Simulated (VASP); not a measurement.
# LaZnSbO seen along its three axes

LaZnSbO in the tetragonal space group P4/nmm, with a = 4.213 Å and c = 9.350 Å. The picture shows the structure after relaxing cell and atoms with vdW-DF in VASP.

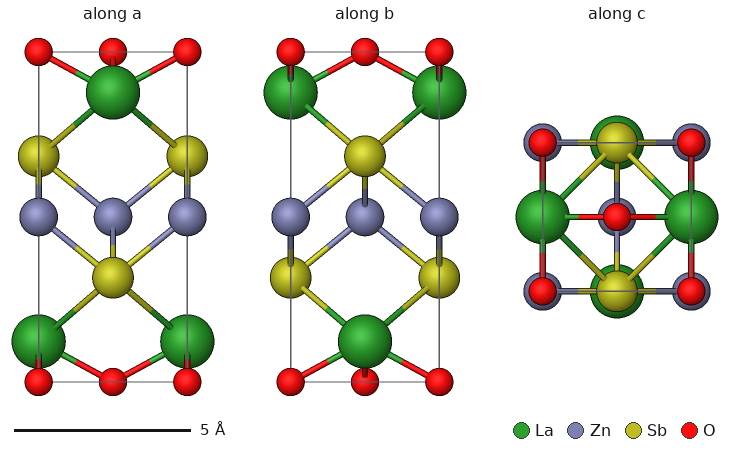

Down c the outline of the cell is a square, 4.21 Å on a side. The other two views show the cell's height c = 9.35 Å.

Atoms that lie behind one another merge in such a view: the 23 balls drawn show at 15 places down a, 15 places down b and 9 places down c.

Cost of the run (VASP, cell relaxation, vdW-DF-cx, LaZnSbO, 8 atoms, k-mesh 5×5×3, cutoff 560 eV): 23 min of wall time on 8 MPI ranks of AMD EPYC 7R43 (Zen 3), shared host.
